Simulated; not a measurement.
# Single-point calculation of Ni (part 1 of 2)

- system: Ni (Fm-3m, 27 atoms in the cell)
- method: DFT, PBE, plane waves, PAW, spin-polarised

The structure derives from a Materials Project entry. It belongs to a series of runs on one base structure; here: the perfect crystal in a cell of 27 atoms.

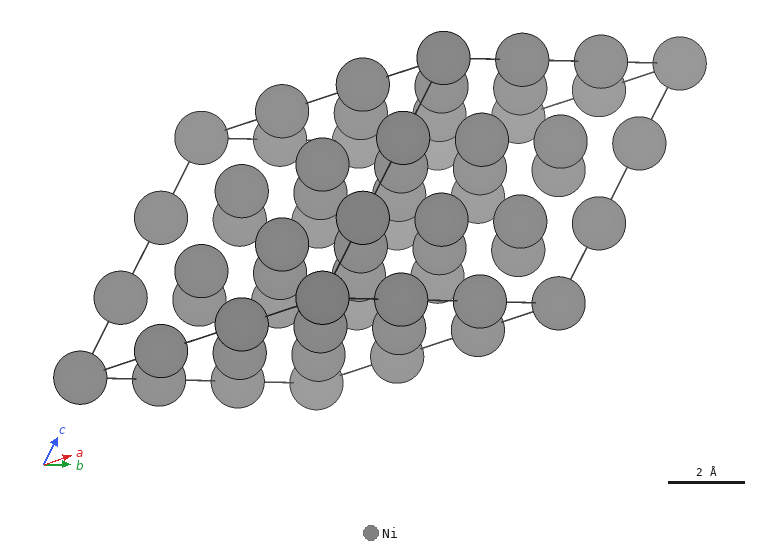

The structure (spheres-only view of the cell of the calculation, seen at an oblique angle).

Input file
```yaml
crystal:
  lattice:
    - [5.2777196206, -5.2777196206, 0.0]
    - [5.2777196206, 0.0, 5.2777196206]
    - [0.0, -5.2777196206, 5.2777196206]
  atoms:
    - { symbol: Ni, position: [0.6666666667, 0.0, 0.0], spin: 0.75 }
    - { symbol: Ni, position: [0.6666666667, 0.0, 0.3333333333], spin: 0.75 }
    - { symbol: Ni, position: [0.6666666667, 0.3333333333, 0.0], spin: 0.75 }
    - { symbol: Ni, position: [0.6666666667, 0.0, 0.6666666667], spin: 0.75 }
    - { symbol: Ni, position: [0.6666666667, 0.3333333333, 0.3333333333], spin: 0.75 }
    - { symbol: Ni, position: [0.6666666667, 0.6666666667, 0.0], spin: 0.75 }
    - { symbol: Ni, position: [0.6666666667, 0.3333333333, 0.6666666667], spin: 0.75 }
    - { symbol: Ni, position: [0.6666666667, 0.6666666667, 0.3333333333], spin: 0.75 }
    - { symbol: Ni, position: [0.6666666667, 0.6666666667, 0.6666666667], spin: 0.75 }
    - { symbol: Ni, position: [0.3333333333, 0.0, 0.0], spin: 0.75 }
    - { symbol: Ni, position: [0.3333333333, 0.0, 0.3333333333], spin: 0.75 }
    - { symbol: Ni, position: [0.3333333333, 0.3333333333, 0.0], spin: 0.75 }
    - { symbol: Ni, position: [0.3333333333, 0.0, 0.6666666667], spin: 0.75 }
    - { symbol: Ni, position: [0.3333333333, 0.3333333333, 0.3333333333], spin: 0.75 }
    - { symbol: Ni, position: [0.3333333333, 0.6666666667, 0.0], spin: 0.75 }
    - { symbol: Ni, position: [0.3333333333, 0.3333333333, 0.6666666667], spin: 0.75 }
    - { symbol: Ni, position: [0.3333333333, 0.6666666667, 0.3333333333], spin: 0.75 }
    - { symbol: Ni, position: [0.3333333333, 0.6666666667, 0.6666666667], spin: 0.75 }
    - { symbol: Ni, position: [0.0, 0.0, 0.0], spin: 0.75 }
    - { symbol: Ni, position: [0.0, 0.0, 0.3333333333], spin: 0.75 }
    - { symbol: Ni, position: [0.0, 0.3333333333, 0.0], spin: 0.75 }
    - { symbol: Ni, position: [0.0, 0.0, 0.6666666667], spin: 0.75 }
    - { symbol: Ni, position: [0.0, 0.3333333333, 0.3333333333], spin: 0.75 }
    - { symbol: Ni, position: [0.0, 0.6666666667, 0.0], spin: 0.75 }
    - { symbol: Ni, position: [0.0, 0.3333333333, 0.6666666667], spin: 0.75 }
    - { symbol: Ni, position: [0.0, 0.6666666667, 0.3333333333], spin: 0.75 }
    - { symbol: Ni, position: [0.0, 0.6666666667, 0.6666666667], spin: 0.75 }
basis:
  ecutwfc: 420
  xc_grid: 2
kpoints:
  mp_grid: { grid: [4, 4, 4], shift: [0.0, 0.0, 0.0] }
hamiltonian:
  xc: pbe
scf:
  occupations: { method: gaussian, width: 0.1 }
output:
  forces: true
  stress: true
  eigenvalues: true
  populations: true
  write_density: true
  write_potential: true
  elf: true
  volumetric_format: npy
magnetization:
  spin_polarized: true
```

Machine: 4 threads of Intel Xeon @ 2.70GHz, 189 GiB of memory available, shared host.

Launch command:
```bash
dft run input.yaml --threads 4 --pin off --max-ram 8192MiB --backend cpu --events-out ev --progress --plain --runs-dir out
```

Output
```
Engine: dft, x86_64-unknown-linux-gnu
Pseudopotentials: kind: paw
Pseudopotential: Ni, paw, valence charge 18, recommended cutoff 420 eV (normal), Ni.paw
Functional definition: PBE
  parameter kappa = 0.804
  parameter beta = 0.06672455060314922
  exchange = pbe_x(kappa = kappa, mu = beta*pi^2/3)
  correlation = pbe_c(beta = beta)
Crystal: 27 atoms, lattice volume = 294.015 Å³
Basis set: ecut = 420 eV, 5769 PW (Γ), exchange–correlation on 100×100×100 points (8 copies of the dense FFT grid, shifted against one another)
Bands: 304, of which v1, the nominal top of the filled ones, is band 243 counted from 1 (242 counted from 0)
Symmetry: 1296 space group operations
Space group: Fm-3m (ITA 225), of the structure as read, at distance tolerance 6.6e-5 Å
Magnetic group: BNS 225.116 (UNI 1618), of the structure as read, at distance tolerance 6.6e-5 Å
k-points: 8 of 64
Non-local potential: Ni, projectors of the file, l = 0: 3, l = 1: 2, l = 2: 3, l = 3: 1
PAW form: soft (Blöchl's): semilocal exchange-correlation on the pseudo side does not see the compensation charge
PAW one-centre angular grid: Ni, 590 points (default); XC on 64 Gauss nodes
Initial density: superposition of atomic densities (chi_scale 0.1, normalization cell)
Starting moments: Σ|m| = 20.25 μB on 27 of 27 sites
Initial wavefunctions: pseudopotential atomic-orbital guess
Functional: x = pbe(κ = 0.804, μ = 0.2195149727645171), c = pbe(β = 0.06672455060314922)
iter 1 solved again at ethr=2.70e-3 eV; its pass at ethr=3.10e-3 eV (dr2=1.31e1 eV) is discarded
SCF iter   1: F=—  HF=-157651.594099 eV  |F-HF|=—  |Δ(HF+E_count)|=         —  Δρ=7.86e-2 (↑1.11e-2 ↓7.86e-2)  dr2=1.31e1  dr2_m=3.52e0  M=22.597 μB ∫|m|=23.957 μB  β_m=0.30  ethr=2.70e-3  ⟨swp⟩=2.0  Hψ=20443  notcnv=0
Mixer restart at iter 1: flushing history
preconditioner: auto → Kerker (q_TF=auto, 2.967 Å⁻¹)  [metal: Δε(μ)=0.004 eV  Ē_g=8.340 eV  σ=0.100 eV  W_gap=0.02  n_scr=136 (ndim 8)  ℏωp=35.6 eV  f_vac=0.000  D(μ)=35.73/eV (n_scr^D=530)]
spin=Collinear: Kerker preconditioning applied to the charge; magnetization (m = ρ↑ − ρ↓) channel mixes plain (no charge-response kernel on spin).
SCF iter   2: F=—  HF=-157650.354698 eV  |F-HF|=—  |Δ(HF+E_count)|=    1.24e0  Δρ=3.03e-2 (↑3.03e-2 ↓2.20e-2)  dr2=3.34e-1  dr2_m=1.51e0  M=22.029 μB ∫|m|=23.527 μB  β_m=0.33  ethr=2.70e-3  ⟨swp⟩=2.1  Hψ=7648  notcnv=0
SCF iter   3: F=—  HF=-157658.971975 eV  |F-HF|=—  |Δ(HF+E_count)|=    8.62e0  Δρ=2.35e-2 (↑2.35e-2 ↓9.50e-3)  dr2=6.76e-1  dr2_m=3.95e-1  M=21.093 μB ∫|m|=22.881 μB  β_m=0.59  ethr=6.87e-5  ⟨swp⟩=2.0  Hψ=8504  notcnv=0  defer=665
SCF iter   4: F=—  HF=-157670.525108 eV  |F-HF|=—  |Δ(HF+E_count)|=    1.16e1  Δρ=2.08e-2 (↑1.40e-2 ↓2.08e-2)  dr2=2.01e0  dr2_m=5.20e-2  M=19.200 μB ∫|m|=21.576 μB  β_m=0.80  ethr=6.87e-5  ⟨swp⟩=2.2  Hψ=8706  notcnv=0  defer=666
SCF iter   5: F=—  HF=-157672.522305 eV  |F-HF|=—  |Δ(HF+E_count)|=    2.00e0  Δρ=5.54e-3 (↑5.54e-3 ↓1.50e-3)  dr2=9.08e-2  dr2_m=1.67e-2  M=18.740 μB ∫|m|=21.274 μB  β_m=0.90  ethr=6.87e-5  ⟨swp⟩=2.0  Hψ=8825  notcnv=0  defer=674
SCF iter   6: F=—  HF=-157672.561829 eV  |F-HF|=—  |Δ(HF+E_count)|=   3.95e-2  Δρ=2.35e-3 (↑1.08e-3 ↓2.35e-3)  dr2=1.29e-2  dr2_m=1.43e-3  M=18.671 μB ∫|m|=21.264 μB  β_m=0.95  ethr=1.87e-5  ⟨swp⟩=2.4  Hψ=8440  notcnv=0  defer=680
SCF iter   7: F=—  HF=-157672.571961 eV  |F-HF|=—  |Δ(HF+E_count)|=   1.01e-2  Δρ=3.46e-4 (↑1.93e-4 ↓3.46e-4)  dr2=6.64e-4  dr2_m=4.43e-5  M=18.720 μB ∫|m|=21.312 μB  β_m=0.97  ethr=2.65e-6  ⟨swp⟩=2.0  Hψ=6981  notcnv=0  defer=674
SCF iter   8: F=—  HF=-157672.571867 eV  |F-HF|=—  |Δ(HF+E_count)|=   9.46e-5  Δρ=5.55e-5 (↑5.55e-5 ↓4.63e-5)  dr2=9.71e-6  dr2_m=3.47e-6  M=18.726 μB ∫|m|=21.321 μB  β_m=0.99  ethr=1.37e-7  ⟨swp⟩=2.1  Hψ=6419  notcnv=0  defer=674
SCF iter   9: F=—  HF=-157672.571868 eV  |F-HF|=—  |Δ(HF+E_count)|=   1.65e-6  Δρ=2.06e-5 (↑2.06e-5 ↓9.19e-6)  dr2=8.95e-7  dr2_m=2.31e-7  M=18.726 μB ∫|m|=21.321 μB  β_m=0.99  ethr=2.00e-9  ⟨swp⟩=2.0  Hψ=8314  notcnv=0  defer=674
SCF iter  10: F=-157672.571868 eV  HF=-157672.571868 eV  |F-HF|=6.61e-9  |Δ(HF+E_count)|=   2.76e-8  Δρ=2.43e-6 (↑2.43e-6 ↓2.16e-6)  dr2=1.24e-8  dr2_m=9.65e-9  M=18.726 μB ∫|m|=21.321 μB  ethr=2.06e-11  ⟨swp⟩=11.7  Hψ=35066  notcnv=0
SCF 1 converged in 10 iterations: F = -157672.571868 eV  dr2 = 1.24e-8
  greatest PAW one-centre occupation: 1.001 electrons in one spin orbital (limit 2), on the Ni atom at site 26 (counted from 0), in its partial waves of l = 1
```

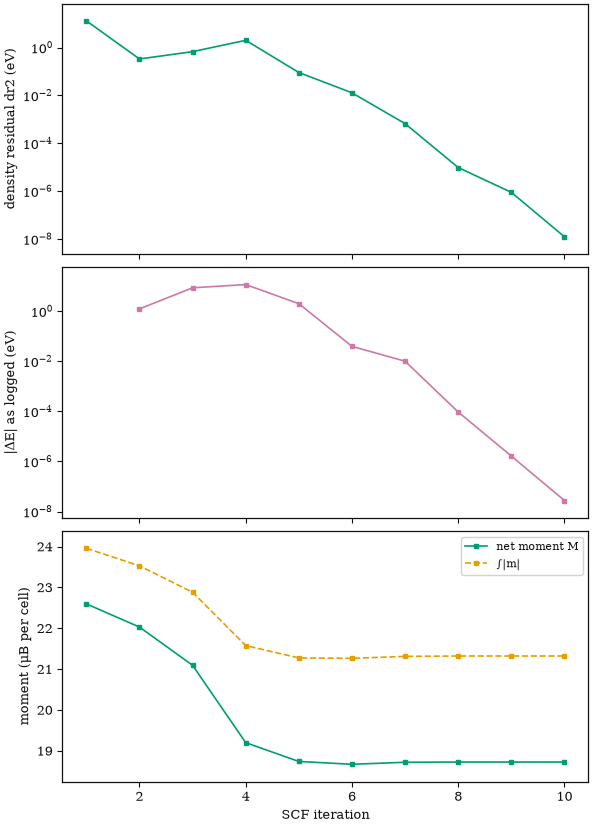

Convergence of the self-consistent field: density residual dr2, size of the energy change and magnetic moment against the SCF iteration. The residual falls unevenly and jumps up by a factor of two or more 2 times on the way down. The net moment goes from 22.6 to 18.7 μB per cell.

```
SCF converged after 10 iterations
Magnetization: 18.7256 μB (252.3628 up, 233.6372 down)
Absolute magnetization: 21.3442 μB (∫|ρ↑−ρ↓|, with the PAW one-centre terms)
Spin contamination: 0.2152 ħ² per cell (⟨S²⟩ above its minimum at these occupations)
Per-site moments (μB) at R_I (Å): [(0.7346818115959562, 1.0262756165550768), (0.7346818115959561, 1.0262756165550766), (0.7346818115959557, 1.0262756165550766), (0.7346818115959564, 1.0262756165550766), (0.7346818115959556, 1.0262756165550766), (0.7346818115959561, 1.0262756165550766), (0.7346818115959557, 1.0262756165550766), (0.7346818115959561, 1.0262756165550766), (0.7346818115959562, 1.0262756165550773), (0.7346818115959564, 1.0262756165550768), (0.7346818115959564, 1.0262756165550768), (0.7346818115959559, 1.0262756165550768), (0.7346818115959564, 1.0262756165550766), (0.7346818115959556, 1.0262756165550766), (0.7346818115959561, 1.0262756165550766), (0.7346818115959557, 1.0262756165550766), (0.7346818115959559, 1.0262756165550766), (0.7346818115959561, 1.0262756165550766), (0.734681811595956, 1.0262756165550768), (0.7346818115959561, 1.0262756165550768), (0.7346818115959561, 1.0262756165550768), (0.7346818115959562, 1.0262756165550768), (0.7346818115959559, 1.0262756165550768), (0.7346818115959564, 1.0262756165550768), (0.7346818115959559, 1.0262756165550766), (0.7346818115959561, 1.0262756165550766), (0.7346818115959564, 1.0262756165550766)]
Free energy (F): -157672.571868 eV
Harris-Foulkes:  -157672.571868 eV  (|F-HF|=6.61e-9)
Internal energy: -157672.354573 eV  (E = F + TS)
E sigma→0 (E₀):  -157672.463221 eV
Entropy (-TS):   -0.217295 eV (-8.048 meV/atom)
Fermi energy:    18.170209 eV
--- Per-component energies (eV) ---
  E_band       = -7690.822292
  E_kinetic    = 7614.035207
  E_local      = -92826.120959  (includes V_loc(G=0)·N_el)
  E_nonlocal   = 17155.962971
  E_hartree    = 38743.163116
  E_xc         = -2289.678059
  E_vxc        = -2952.536605  (∫ρ·V_xc dr)
  E_paw        = -43996.451091  (= ΣΔE_a)
  E_vpaw       = -14168.494872  (= ΣTr[D̂ρ^β])
  E_aug_tail   = 0.015822  (compensation charges beyond the density's cutoff)
  E_ewald      = -82073.281580
  E_smearing   = -0.217295  (= −TS)
  E_closure    = 0.000000  (closes the sum)
  Σ components = -157672.571868   (vs F -157672.571868, Δ=0.00e0)
--- Forces (eV/Å), atoms counted from 1 ---
  atom   1  Ni    -0.00000000    -0.00000000    -0.00000000
  atom   2  Ni    -0.00000000     0.00000000    -0.00000000
  atom   3  Ni    -0.00000000    -0.00000000    -0.00000000
  atom   4  Ni    -0.00000000    -0.00000000     0.00000000
  atom   5  Ni    -0.00000000    -0.00000000    -0.00000000
  atom   6  Ni    -0.00000000    -0.00000000    -0.00000000
  atom   7  Ni     0.00000000     0.00000000    -0.00000000
  atom   8  Ni    -0.00000000     0.00000000    -0.00000000
  atom   9  Ni    -0.00000000    -0.00000000     0.00000000
  atom  10  Ni    -0.00000000    -0.00000000     0.00000000
  atom  11  Ni    -0.00000000    -0.00000000     0.00000000
  atom  12  Ni    -0.00000000    -0.00000000     0.00000000
  atom  13  Ni    -0.00000000    -0.00000000     0.00000000
  atom  14  Ni    -0.00000000     0.00000000     0.00000000
  atom  15  Ni     0.00000000    -0.00000000     0.00000000
  atom  16  Ni    -0.00000000    -0.00000000     0.00000000
  atom  17  Ni    -0.00000000    -0.00000000    -0.00000000
  atom  18  Ni    -0.00000000    -0.00000000     0.00000000
  atom  19  Ni    -0.00000000    -0.00000000     0.00000000
  atom  20  Ni    -0.00000000    -0.00000000     0.00000000
  atom  21  Ni     0.00000000    -0.00000000     0.00000000
  atom  22  Ni    -0.00000000    -0.00000000     0.00000000
  atom  23  Ni     0.00000000    -0.00000000    -0.00000000
  atom  24  Ni     0.00000000    -0.00000000    -0.00000000
  atom  25  Ni     0.00000000    -0.00000000    -0.00000000
  atom  26  Ni    -0.00000000     0.00000000    -0.00000000
  atom  27  Ni    -0.00000000    -0.00000000    -0.00000000
  max |Σ_I F_I| component: 9.96e-27 eV/Å
--- Stress (GPa, compression-positive) ---
        0.439858       0.000000       0.000000
       -0.000000       0.439858      -0.000000
       -0.000000       0.000000       0.439858
  P = ⅓ Tr σ = 0.4399 GPa (4.399 kbar)
--- Band table (eV; the first three rows and the last of 16) ---
  k-point 0 ↑: bands = ["-85.5627", "-85.5377", "-85.5377", "-85.5377", "-85.5377", "-85.5377", "-85.5377", "-85.5377", "-85.5377", "-85.5295", ... 94 levels left out ..., "-45.8426", "-45.8189", "-45.8189", "-45.8189", "9.0435", "12.4777", "12.4777", "12.4777", "12.4777", "12.4777", "12.4777", "12.4777", "12.4777", "13.1558", "13.1558", "13.1558", "13.1558", "13.1558", "13.1558", "14.3025", "14.3025", "14.3025", "14.3025", "14.3025", "14.3025", "14.4012", "14.4012", "14.4012", "14.4012",
      "14.4012", "14.4012", "14.4012", "14.4012", "14.4012", "14.4012", "14.4012", "14.4012", "14.6547", "14.6547", "14.6547", "14.6547", "14.6547", "14.6547", "14.6547", "14.6547", "14.6547", "14.6547", "14.6547", "14.6547", "15.4900", "15.4900", "15.4900", "15.4900", "15.4900", "15.4900", "15.4900", "15.4900", "15.4900", "15.4900", "15.4900", "15.4900", "15.6573", "15.6573", "15.6573", "15.6621", "15.6621", "15.6621", "15.6621", "15.6621",
      "15.6621", "15.6621", "15.6621", "15.8155", "15.8155", "15.8155", "15.8155", "15.8155", "15.8155", "15.8155", "15.8155", "15.8155", "15.8155", "15.8155", "15.8155", "15.8155", "15.8155", "15.8155", "15.8155", "16.7466", "16.7466", "16.7466", "16.7466", "16.7466", "16.7466", "16.7466", "16.7466", "16.7466", "16.7466", "16.7466", "16.7466", "16.8530", "16.8530", "16.9139", "16.9139", "16.9139", "16.9139", "16.9139", "16.9139", "17.0175",
      "17.0175", "17.0175", "17.0175", "17.0175", "17.0175", "17.0175", "17.0175", "17.0175", "17.0175", "17.0175", "17.0175", "17.1697", "17.1697", "17.1697", "17.1697", "17.1697", "17.1697", "17.1697", "17.1697", "17.1697", "17.1697", "17.1697", "17.1697", "17.1697", "17.1697", "17.1697", "17.1697", "17.1870", "17.1870", "17.1870", "17.1870", "17.1870", "17.1870", "17.1870", "17.1870", "17.1870", "17.1870", "17.1870", "17.1870", "17.3844",
      "17.3844", "17.3844", "17.3844", "17.3844", "17.3844", "22.8016", "22.8016", "22.8016", "22.8016", "22.8016", "22.8016", "22.8016", "22.8016", "22.8016", "22.8016", "22.8016", "22.8016", "25.5458", "25.5458", "25.5458", "25.5458", "25.5458", "25.5458", "25.5458", "25.5458", "25.5458", "25.5458", "25.5458", "25.5458", "28.5581", "28.5581", "28.5581", "28.5581", "28.5581", "28.5581", "28.5581", "28.5581", "28.5850", "28.5850", "28.5850",
      "28.5850", "28.5850", "28.5850", "28.5850", "28.5850", "28.5850", "28.5850", "28.5850", "28.5850", "33.6616", "33.6616"]
```

The PBE single point behind this (27 atoms in its input) took 70 s of wall time on 4 threads of Intel Xeon at 2.7 GHz. The machine was shared, and the program was a development build.
